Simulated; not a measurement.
**Run report: Hf23ReN24, single-point calculation (part 1 of 3)**

System: Hf23ReN24 (defect cell, 48 atoms in the cell).
Method: DFT PBE, scalar-relativistic, plane waves, PAW, spin-polarised.

The structure derives from a Materials Project entry.

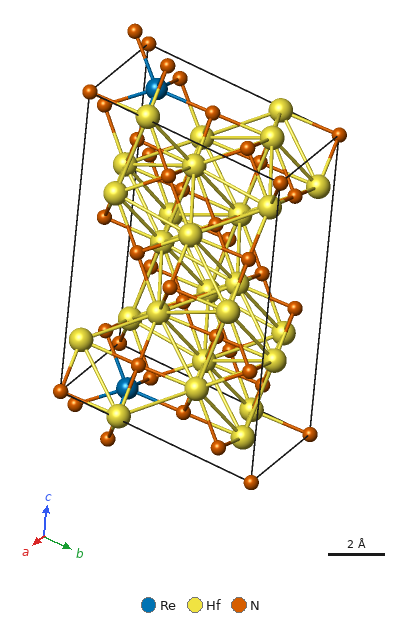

*The structure as given in the input (ball-and-stick view of the cell of the calculation, seen slightly off an axis; bonded neighbours outside the cell are drawn too).*

Key numbers:

| quantity | value |
| --- | --- |
| outcome | converged |
| electrons treated | 733 |
| free energy | −381749.4028 eV |
| Fermi energy | 23.232 eV |
| gap on the k-point mesh | none (metallic) |
| net moment of the cell | −0.35 μB |
| integrated absolute moment | 0.45 μB |
| largest force (length of the vector) | 0.021 eV/Å |
| hardware | 8 threads of Arm Neoverse N1, 98 GiB of memory available, shared host |
| wall time | 9.7 min (CPU time 75 min) |
| peak memory | 8.7 GiB |

Remarks:

Spin–orbit coupling is left out, which matters for Hf and Re.

Input file:
```yaml
crystal:
  lattice:
    - [-4.700862, 2.714044, 5.416768]
    - [4.700862, -2.714044, 5.416768]
    - [4.700862, 8.142132, -5.416767]
  atoms:
    - { symbol: Re, position: [0.5397400456, 0.2100882645, -0.0002694671], spin: 0.06 }
    - { symbol: Hf, position: [0.0417787633, 0.7080702283, -0.0002082997] }
    - { symbol: Hf, position: [0.8701038933, 0.0438580426, 0.1639621535] }
    - { symbol: Hf, position: [0.3768144774, 0.5382267248, 0.1650310823] }
    - { symbol: Hf, position: [0.2078584047, 0.875699612, 0.3335798012] }
    - { symbol: Hf, position: [0.7049243721, 0.3736676477, 0.3285816554] }
    - { symbol: Hf, position: [0.5414013441, 0.7096588508, 0.5010564345] }
    - { symbol: Hf, position: [0.0401560469, 0.2083975277, 0.4985549722] }
    - { symbol: Hf, position: [0.8740566012, 0.541880086, 0.6659713685] }
    - { symbol: Hf, position: [0.376128403, 0.0448336795, 0.6710055611] }
    - { symbol: Hf, position: [0.2115673026, 0.3729679904, 0.8345531804] }
    - { symbol: Hf, position: [0.7059009793, 0.8796762493, 0.8355673002] }
    - { symbol: Hf, position: [0.9591623896, 0.2933973876, -0.0002475109] }
    - { symbol: Hf, position: [0.4564092104, 0.7906695337, -0.0002597519] }
    - { symbol: Hf, position: [0.2897076439, 0.1218025435, 0.1659810127] }
    - { symbol: Hf, position: [0.794189185, 0.6262734107, 0.1659634665] }
    - { symbol: Hf, position: [0.6252832014, 0.9568343282, 0.3337389267] }
    - { symbol: Hf, position: [0.1269308492, 0.4584696316, 0.3337273393] }
    - { symbol: Hf, position: [0.959002503, 0.7907827123, 0.4997496982] }
    - { symbol: Hf, position: [0.4590022595, 0.2907951824, 0.4997903767] }
    - { symbol: Hf, position: [0.291333458, 0.622760797, 0.6657530751] }
    - { symbol: Hf, position: [0.7929952666, 0.1244499242, 0.6657730386] }
    - { symbol: Hf, position: [0.6279827461, 0.4600343742, 0.8334858569] }
    - { symbol: Hf, position: [0.1234219307, 0.9555148463, 0.8334424308] }
    - { symbol: "N", position: [-0.001977242, 0.0015230993, -0.0002925358] }
    - { symbol: "N", position: [0.5039540598, 0.4931421036, -0.000306274], spin: 0.2 }
    - { symbol: "N", position: [0.3346443291, 0.8310826979, 0.1668738767] }
    - { symbol: "N", position: [0.8264820772, 0.331839217, 0.1601393274], spin: 0.2 }
    - { symbol: "N", position: [0.6663237555, 0.6652957101, 0.3317733386] }
    - { symbol: "N", position: [0.1645610995, 0.1661526558, 0.3319492198] }
    - { symbol: "N", position: [-0.0014631917, 0.4990140582, 0.4984609711] }
    - { symbol: "N", position: [0.499838019, 0.0003026746, 0.5010406748] }
    - { symbol: "N", position: [0.3343251, 0.3332477464, 0.6677569587] }
    - { symbol: "N", position: [0.8323603285, 0.833935398, 0.6675344254] }
    - { symbol: "N", position: [0.6660916367, 0.171350037, 0.8392142991], spin: 0.2 }
    - { symbol: "N", position: [0.1674501387, 0.6639654358, 0.8325973497] }
    - { symbol: "N", position: [0.2567756906, 0.2456308867, -0.0002996108], spin: 0.2 }
    - { symbol: "N", position: [0.7482288692, 0.7517796093, -0.0002750511] }
    - { symbol: "N", position: [0.5784010638, 0.0837079552, 0.1600721087], spin: 0.2 }
    - { symbol: "N", position: [0.0858095696, 0.5823934217, 0.1668884563] }
    - { symbol: "N", position: [0.915753277, 0.9174191938, 0.3318898677] }
    - { symbol: "N", position: [0.4165350094, 0.4154128871, 0.3317938245] }
    - { symbol: "N", position: [0.2507417617, 0.7511867896, 0.5010399391] }
    - { symbol: "N", position: [0.7494296631, 0.2498896303, 0.4984402709] }
    - { symbol: "N", position: [0.5835935777, 0.5852641246, 0.6676009876] }
    - { symbol: "N", position: [0.0845111916, 0.0834015564, 0.6677069006] }
    - { symbol: "N", position: [0.9186714231, 0.4151999521, 0.8325921636] }
    - { symbol: "N", position: [0.4179535835, 0.9232811279, 0.8393023296], spin: 0.2 }
magnetization:
  spin_polarized: true
basis:
  ecutwfc: 420
  fft_grid_basis: typed
kpoints:
  mp_grid: { grid: [2, 2, 2] }
hamiltonian:
  xc: pbe
  pseudopotentials: { kind: paw }
scf:
  occupations: { method: gaussian, width: 0.05 }
output:
  forces: true
  stress: false
  eigenvalues: true
  bader: true
  write_density: true
  volumetric_format: npy
  populations: true
```

Run as:
```bash
dft run input.yaml --threads 8 --pin off --max-ram 16384MiB --backend cpu --events-out ev --progress --plain --runs-dir out
```

The program's output:
```
Engine: dft, aarch64-unknown-linux-gnu
Pseudopotentials: kind: paw
Pseudopotential: Re, paw, valence charge 15, recommended cutoff 420 eV (normal), Re.paw
Pseudopotential: Hf, paw, valence charge 26, recommended cutoff 420 eV (normal), Hf.paw
Pseudopotential: N, paw, valence charge 5, recommended cutoff 420 eV (normal), N.paw
Functional definition: PBE
  parameter kappa = 0.804
  parameter beta = 0.06672455060314922
  exchange = pbe_x(kappa = kappa, mu = beta*pi^2/3)
  correlation = pbe_c(beta = beta)
Crystal: 48 atoms, lattice volume = 552.872 Å³
Basis set: ecut = 420 eV, 10751 PW (Γ), exchange–correlation on 108×108×150 points (8 copies of the dense FFT grid, shifted against one another)
Bands: 441, of which v1, the nominal top of the filled ones, is band 367 counted from 1 (366 counted from 0)
Symmetry: 1 space group operations
Space group: P1 (ITA 1), of the structure as read, at distance tolerance 8.2e-5 Å
Magnetic group: BNS 1.1 (UNI 1), of the structure as read, at distance tolerance 8.2e-5 Å
k-points: 8
Non-local potential: Re, projectors of the file, l = 0: 3, l = 1: 2, l = 2: 2, l = 3: 1
Non-local potential: Hf, projectors of the file, l = 0: 3, l = 1: 2, l = 2: 2, l = 3: 3
Non-local potential: N, projectors of the file, l = 0: 2, l = 1: 2, l = 2: 1
PAW form: soft (Blöchl's): semilocal exchange-correlation on the pseudo side does not see the compensation charge
PAW one-centre angular grid: Re, 590 points (default); XC on 64 Gauss nodes
PAW one-centre angular grid: Hf, 590 points (default); XC on 64 Gauss nodes
PAW one-centre angular grid: N, 110 points (default); XC on 64 Gauss nodes
Initial density: superposition of atomic densities (chi_scale 0.1, normalization cell, long waves kept (reshape's long-wave potential 0.45 eV rms))
Starting moments: Σ|m| = 1.26 μB on 7 of 48 sites
Initial wavefunctions: pseudopotential atomic-orbital guess
Functional: x = pbe(κ = 0.804, μ = 0.2195149727645171), c = pbe(β = 0.06672455060314922)
```
